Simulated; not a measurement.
C2H10AlAs: molecular dynamics (part 1 of 2)

- system: C2H10AlAs, SMILES [CH3][AlH-]([CH3])[AsH3+]
- method: RKS r2SCAN-rvv10/def2-SVP

The geometry comes from this level: PBE0-D4/def2-TZVP. Figures and captions count atoms from 1; the log counts them from 0 in places.

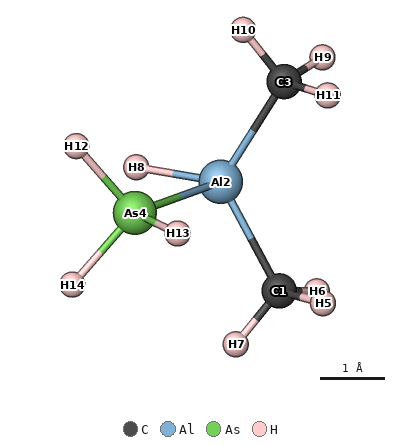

Figure 1. The structure as given in the input (ball-and-stick view, seen at a tilt; atoms are numbered from 1 in the order of the input). Sticks mark near contacts. Bond lengths as drawn: Al–As 2.68 Å, Al–C 1.97 Å, Al–H 1.61 Å, As–H 1.51 Å and C–H 1.09 to 1.10 Å.

Input:
```yaml
crystal:
  periodic: [false, false, false]
  atoms:
    - {symbol: C, position_ang: [-1.053024, 1.177111, -1.277002]}
    - {symbol: Al, position_ang: [-0.377817, 0.614698, 0.487598]}
    - {symbol: C, position_ang: [1.499884, 0.968736, 0.972269]}
    - {symbol: As, position_ang: [-0.201412, -2.016910, 0.040279]}
    - {symbol: H, position_ang: [-0.341435, 0.980236, -2.084937]}
    - {symbol: H, position_ang: [-1.234830, 2.258300, -1.275302]}
    - {symbol: H, position_ang: [-2.002551, 0.701563, -1.540972]}
    - {symbol: H, position_ang: [-1.440125, 0.419496, 1.675424]}
    - {symbol: H, position_ang: [1.620319, 2.025674, 1.237540]}
    - {symbol: H, position_ang: [1.832144, 0.389469, 1.839087]}
    - {symbol: H, position_ang: [2.193697, 0.771164, 0.149041]}
    - {symbol: H, position_ang: [0.251222, -2.923533, 1.158655]}
    - {symbol: H, position_ang: [0.686557, -2.604842, -1.031401]}
    - {symbol: H, position_ang: [-1.445728, -2.790361, -0.321579]}
basis:
  gaussian: {orbitals: def2-SVP}
hamiltonian: {xc: {name: r2SCAN}, dispersion: rvv10}
md: {timestep: 1 fs, n_steps: 30, ensemble: nvt_langevin, temperature: 1000, initial_velocities: maxwell_boltzmann, friction: 0.01, seed: 570}
```

Machine: 4 threads of Intel Xeon, 15 GiB of memory available, shared host.

Launched with:
```bash
dft run in.yaml --threads 4 --pin off --events-out ev --progress --plain --max-ram 11315MiB
```

Log:
```
Functional definition: r2SCAN+rVV10
  name "r2SCAN+rVV10"
  cite "Furness, Kaplan, Ning, Perdew & Sun, J. Phys. Chem. Lett. 11, 8208 (2020) doi:10.1021/acs.jpclett.0c02405"
  cite "Furness, Kaplan, Ning, Perdew & Sun, J. Phys. Chem. Lett. 11, 9248 (2020) doi:10.1021/acs.jpclett.0c03077"
  cite "Vydrov & Van Voorhis, J. Chem. Phys. 133, 244103 (2010) doi:10.1063/1.3521275"
  cite "Sabatini, Gorni & de Gironcoli, Phys. Rev. B 87, 041108(R) (2013) doi:10.1103/PhysRevB.87.041108"
  cite "Ning et al., Phys. Rev. B 106, 075422 (2022) doi:10.1103/PhysRevB.106.075422"
  parent "r2scan"
  parameter k0 = 0.174
  parameter k1 = 0.065
  parameter a1 = 4.9479
  exchange = r2scan_x(k0 = k0, k1 = k1, a1 = a1)
  correlation = r2scan_c + rvv10(11.95, 0.0093)
1452 factors; their error is unknown
mean field evaluation 1: about -69646.6659 eV, gradient 7.0e1 eV
mean field evaluation 2: about -69622.4142 eV, gradient 1.0e2 eV
mean field evaluation 4: about -69658.9865 eV, gradient 6.0e0 eV
mean field evaluation 8: about -69659.0721 eV, gradient 3.5e-1 eV
mean field evaluation 16: about -69658.9998 eV, gradient 3.9e-4 eV
mean field -69658.99976908 eV, -2559.9210249477 hartree, gradient 1.6e-5 eV, S^2 0.000000; 0 other end points of the search recorded, 0 dependent functions left out
the calculation of the forces begins
reference -69658.99978184 eV, -2559.9210254168 hartree; 34, 34 occupied and 94, 94 virtual orbitals, 1452 factors
md step     0: t =     0.00 fs  T =   928.6 K  F+E_penalty+E_count = -69658.99976908 eV  E_kin = 1.680380 eV  (29 SCF iters)
these checks for a lower state are left out or cut short: starts, cluster_reference, orbital_swaps, neighbouring_geometries, increment
1452 factors; their error is unknown
mean field -69658.83899784 eV, -2559.9151167135 hartree, gradient 1.4e-5 eV, S^2 0.000000; 0 other end points of the search recorded, 0 dependent functions left out
the calculation of the forces begins
reference -69658.83901055 eV, -2559.9151171809 hartree; 34, 34 occupied and 94, 94 virtual orbitals, 1452 factors
md step     1: t =     1.00 fs  T =   958.2 K  F+E_penalty+E_count = -69658.83899784 eV  E_kin = 1.734003 eV  (29 SCF iters)
[... from here on the SCF iterations and repeated set-up lines of each step are left out, up to the last step ...]
md step     2: t =     2.00 fs  T =   794.3 K  F+E_penalty+E_count = -69658.54104659 eV  E_kin = 1.437424 eV  (29 SCF iters)
md step     3: t =     3.00 fs  T =   654.4 K  F+E_penalty+E_count = -69658.38733804 eV  E_kin = 1.184254 eV  (29 SCF iters)
md step     4: t =     4.00 fs  T =   666.5 K  F+E_penalty+E_count = -69658.37036072 eV  E_kin = 1.206115 eV  (28 SCF iters)
md step     5: t =     5.00 fs  T =   620.2 K  F+E_penalty+E_count = -69658.30959789 eV  E_kin = 1.122370 eV  (28 SCF iters)
md step     6: t =     6.00 fs  T =   567.1 K  F+E_penalty+E_count = -69658.14971317 eV  E_kin = 1.026289 eV  (29 SCF iters)
md step     7: t =     7.00 fs  T =   500.6 K  F+E_penalty+E_count = -69657.95416325 eV  E_kin = 0.905865 eV  (29 SCF iters)
md step     8: t =     8.00 fs  T =   439.0 K  F+E_penalty+E_count = -69657.87165515 eV  E_kin = 0.794355 eV  (30 SCF iters)
md step     9: t =     9.00 fs  T =   484.1 K  F+E_penalty+E_count = -69657.96408987 eV  E_kin = 0.876013 eV  (29 SCF iters)
md step    10: t =    10.00 fs  T =   582.0 K  F+E_penalty+E_count = -69658.08575560 eV  E_kin = 1.053263 eV  (29 SCF iters)
md step    11: t =    11.00 fs  T =   612.7 K  F+E_penalty+E_count = -69658.09564130 eV  E_kin = 1.108716 eV  (29 SCF iters)
md step    12: t =    12.00 fs  T =   586.6 K  F+E_penalty+E_count = -69658.03956908 eV  E_kin = 1.061568 eV  (29 SCF iters)
md step    13: t =    13.00 fs  T =   617.1 K  F+E_penalty+E_count = -69658.07909026 eV  E_kin = 1.116657 eV  (28 SCF iters)
md step    14: t =    14.00 fs  T =   674.8 K  F+E_penalty+E_count = -69658.21542843 eV  E_kin = 1.221060 eV  (29 SCF iters)
md step    15: t =    15.00 fs  T =   701.3 K  F+E_penalty+E_count = -69658.28022088 eV  E_kin = 1.269117 eV  (29 SCF iters)
md step    16: t =    16.00 fs  T =   672.3 K  F+E_penalty+E_count = -69658.22078174 eV  E_kin = 1.216542 eV  (29 SCF iters)
md step    17: t =    17.00 fs  T =   631.9 K  F+E_penalty+E_count = -69658.09791981 eV  E_kin = 1.143576 eV  (29 SCF iters)
md step    18: t =    18.00 fs  T =   562.9 K  F+E_penalty+E_count = -69657.96375784 eV  E_kin = 1.018725 eV  (28 SCF iters)
md step    19: t =    19.00 fs  T =   537.6 K  F+E_penalty+E_count = -69657.88886257 eV  E_kin = 0.972948 eV  (29 SCF iters)
md step    20: t =    20.00 fs  T =   577.5 K  F+E_penalty+E_count = -69657.93494068 eV  E_kin = 1.045068 eV  (30 SCF iters)
md step    21: t =    21.00 fs  T =   690.9 K  F+E_penalty+E_count = -69658.04928228 eV  E_kin = 1.250249 eV  (29 SCF iters)
md step    22: t =    22.00 fs  T =   737.5 K  F+E_penalty+E_count = -69658.10092321 eV  E_kin = 1.334680 eV  (29 SCF iters)
md step    23: t =    23.00 fs  T =   718.3 K  F+E_penalty+E_count = -69658.08381777 eV  E_kin = 1.299825 eV  (28 SCF iters)
md step    24: t =    24.00 fs  T =   740.7 K  F+E_penalty+E_count = -69658.07495186 eV  E_kin = 1.340467 eV  (27 SCF iters)
md step    25: t =    25.00 fs  T =   691.0 K  F+E_penalty+E_count = -69658.06540890 eV  E_kin = 1.250409 eV  (28 SCF iters)
md step    26: t =    26.00 fs  T =   650.9 K  F+E_penalty+E_count = -69658.05323120 eV  E_kin = 1.177946 eV  (28 SCF iters)
md step    27: t =    27.00 fs  T =   715.7 K  F+E_penalty+E_count = -69658.07568920 eV  E_kin = 1.295140 eV  (28 SCF iters)
md step    28: t =    28.00 fs  T =   682.6 K  F+E_penalty+E_count = -69658.04486363 eV  E_kin = 1.235216 eV  (29 SCF iters)
md step    29: t =    29.00 fs  T =   637.3 K  F+E_penalty+E_count = -69657.94280743 eV  E_kin = 1.153359 eV  (29 SCF iters)
these checks for a lower state are left out or cut short: starts, cluster_reference, orbital_swaps, neighbouring_geometries, increment
1452 factors; their error is unknown
mean field -69657.85909936 eV, -2559.8791061089 hartree, gradient 2.3e-5 eV, S^2 0.000000; 0 other end points of the search recorded, 0 dependent functions left out
the calculation of the forces begins
reference -69657.85911219 eV, -2559.8791065804 hartree; 34, 34 occupied and 94, 94 virtual orbitals, 1452 factors
1452 factors; their error is unknown
mean field evaluation 256: about -69657.7568 eV, gradient 8.7e0 eV
mean field -69657.85909936 eV, -2559.8791061089 hartree, gradient 2.3e-5 eV, S^2 0.000000; 1 other end points of the search recorded, 0 dependent functions left out
the calculation of the forces begins
reference -69657.85911219 eV, -2559.8791065804 hartree; 34, 34 occupied and 94, 94 virtual orbitals, 1452 factors
md step    30: t =    30.00 fs  T =   647.8 K  F+E_penalty+E_count = -69657.85909936 eV  E_kin = 1.172333 eV  (30 SCF iters)
```

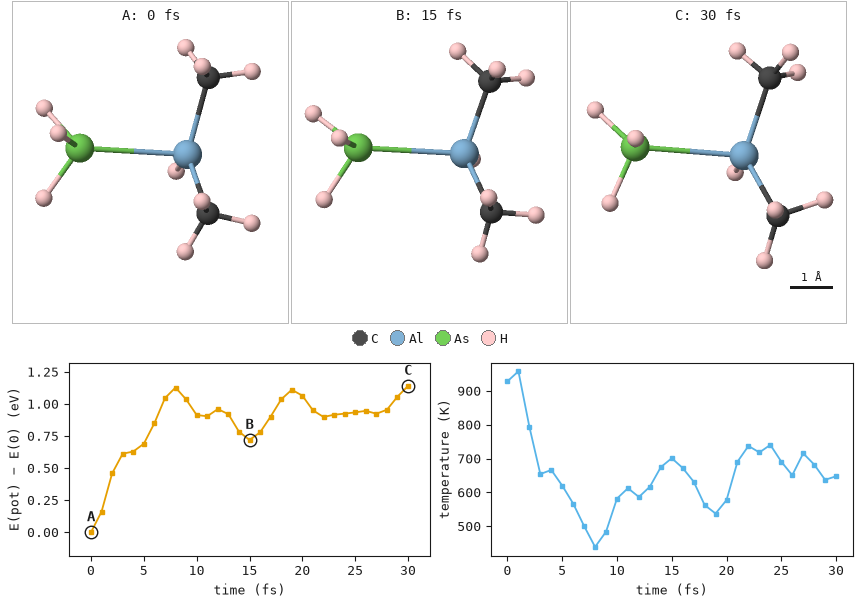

Figure 2. Frames of the molecular dynamics (ball-and-stick, seen at a tilt) above the curves, on which the letters mark them. The trajectory kept here has 31 frames over 30 fs. The temperature starts at 929 K, ranges from 439 to 958 K and averages 662 K over the second half. The potential energy ends 1.141 eV above its first value. After an unweighted best fit of the last frame on the first, the root-mean-square displacement is 0.35 Å, and H11 has moved furthest (0.66 Å).

```
Total energy: -69657.85911219 eV, -2559.8791065804 hartree
Atom 0 at    -0.877071     1.400127    -1.497946 Å, force    -1.256584     1.235967     2.209805 eV/Å
Atom 1 at    -0.319923     0.582948     0.251001 Å, force     0.154382     0.433919    -0.269504 eV/Å
Atom 2 at     1.482253     1.029323     0.991899 Å, force     0.720453     1.532829    -0.507045 eV/Å
Atom 3 at    -0.237745    -2.095920     0.118660 Å, force    -0.157390     2.005930    -0.836255 eV/Å
Atom 4 at    -0.227424     1.223382    -2.314611 Å, force     0.976764    -0.210370    -1.321236 eV/Å
Atom 5 at    -0.581439     2.526553    -1.083527 Å, force    -1.311345    -2.302787    -1.268267 eV/Å
Atom 6 at    -1.983276     1.191585    -1.823870 Å, force     1.794851     0.972727     0.664618 eV/Å
Atom 7 at    -1.485360     0.552615     1.345519 Å, force    -0.003053     0.075124     0.162805 eV/Å
Atom 8 at     1.226155     1.774996     1.775692 Å, force    -0.011112     0.106693    -0.106325 eV/Å
Atom 9 at     1.812520     0.221686     1.589196 Å, force     0.374883    -1.657131     1.142767 eV/Å
Atom 10 at     2.498523     1.396361     0.596286 Å, force    -1.573516    -0.269720    -0.294432 eV/Å
Atom 11 at     0.057509    -3.056417     1.204380 Å, force     0.232015    -0.708035    -0.054604 eV/Å
Atom 12 at     0.715288    -2.247570    -1.045051 Å, force     0.218793    -0.736335     0.323347 eV/Å
Atom 13 at    -1.451771    -2.596197    -0.595313 Å, force    -0.159142    -0.478812     0.154324 eV/Å
Dipole moment:     0.132716    -0.954269    -0.101623 e Å
```

Trajectory as extended XYZ (Å, eV, eV/Å), 15 of the 31 frames kept, from step=0 to step=30:
```
14
Properties=species:S:1:pos:R:3:forces:R:3 step=0 time_fs=0.0 energy=-69658.99977 temperature=928.6
C    -1.0530    1.1771   -1.2770    0.1146  -0.1261   0.3056
Al   -0.3778    0.6147    0.4876   -0.0144  -0.0560   0.0068
C     1.4999    0.9687    0.9723   -0.3249  -0.0951  -0.0896
As   -0.2014   -2.0169    0.0403   -0.0062   0.1231   0.0227
H    -0.3414    0.9802   -2.0849    0.1999  -0.0386  -0.2569
H    -1.2348    2.2583   -1.2753   -0.0599   0.3059  -0.0199
H    -2.0026    0.7016   -1.5410   -0.2839  -0.1163  -0.0993
H    -1.4401    0.4195    1.6754   -0.0323   0.0032   0.0369
H     1.6203    2.0257    1.2375    0.0538   0.2964   0.0809
H     1.8321    0.3895    1.8391    0.1227  -0.1492   0.2603
H     2.1937    0.7712    0.1490    0.2244  -0.0398  -0.2310
H     0.2512   -2.9235    1.1587    0.0118  -0.0408   0.0242
H     0.6866   -2.6048   -1.0314    0.0254  -0.0319  -0.0301
H    -1.4457   -2.7904   -0.3216   -0.0310  -0.0347  -0.0105
14
Properties=species:S:1:pos:R:3:forces:R:3 step=2 time_fs=2.0 energy=-69658.54105 temperature=794.3
C    -1.0577    1.2051   -1.2902    3.2794  -3.5840  -0.2031
Al   -0.3649    0.6074    0.4653   -0.3416  -0.0160   0.2922
C     1.4762    0.9834    0.9650    0.3676  -1.7747   1.0040
As   -0.2052   -2.0188    0.0477   -1.2711  -0.3694  -0.2719
H    -0.2656    0.9278   -2.0744   -0.9190   0.6287   0.7744
H    -1.1300    2.2162   -1.1651   -0.6987   3.3167  -0.1667
H    -1.9252    0.6507   -1.5151   -1.7575  -0.3074  -0.5234
H    -1.3582    0.4972    1.7322   -0.1160  -0.0829  -0.1220
H     1.5776    2.0087    1.2575    0.1129   1.1875   0.3547
H     1.8498    0.3595    1.8577   -0.4171   0.7224  -1.0819
H     2.1541    0.8247    0.1292    0.5001  -0.0852  -0.3386
H     0.2492   -2.9646    1.1070    0.0511  -0.1857   0.4279
H     0.6674   -2.6348   -0.9933    0.2253  -0.0741  -0.4318
H    -1.5142   -2.8294   -0.3397    0.9847   0.6240   0.2862
14
Properties=species:S:1:pos:R:3:forces:R:3 step=4 time_fs=4.0 energy=-69658.37036 temperature=666.5
C    -1.0547    1.2218   -1.2988    2.7968  -2.4113   0.0614
Al   -0.3522    0.6001    0.4452   -0.7518   0.0773   0.6395
C     1.4546    0.9923    0.9588    1.0215  -0.3923   1.0034
As   -0.2089   -2.0207    0.0561   -1.5018  -0.7825  -0.6356
H    -0.2268    0.9003   -2.0316   -1.0211   0.8896   0.6539
H    -1.0539    2.2684   -1.0677   -0.7278   1.0786  -0.5913
H    -1.9100    0.6030   -1.5088   -1.1790   0.5060  -0.3596
H    -1.2897    0.5842    1.7812   -0.1255  -0.1839  -0.3375
H     1.5284    2.0451    1.3044   -0.0431  -0.1340  -0.0520
H     1.8477    0.3587    1.8240   -0.3699   0.6143  -0.8822
H     2.1439    0.8904    0.1153    0.4277  -0.0076  -0.1516
H     0.2488   -3.0085    1.0653    0.0321  -0.2287   0.6556
H     0.6667   -2.6704   -0.9740    0.1287   0.1102  -0.4292
H    -1.5422   -2.8484   -0.3628    1.3133   0.8642   0.4253
```

Timing: the run behind this (14 atoms in its input) took 76 s (wall time) on 4 threads of Intel Xeon 6975P-C. The machine was shared, and the program was a development build.
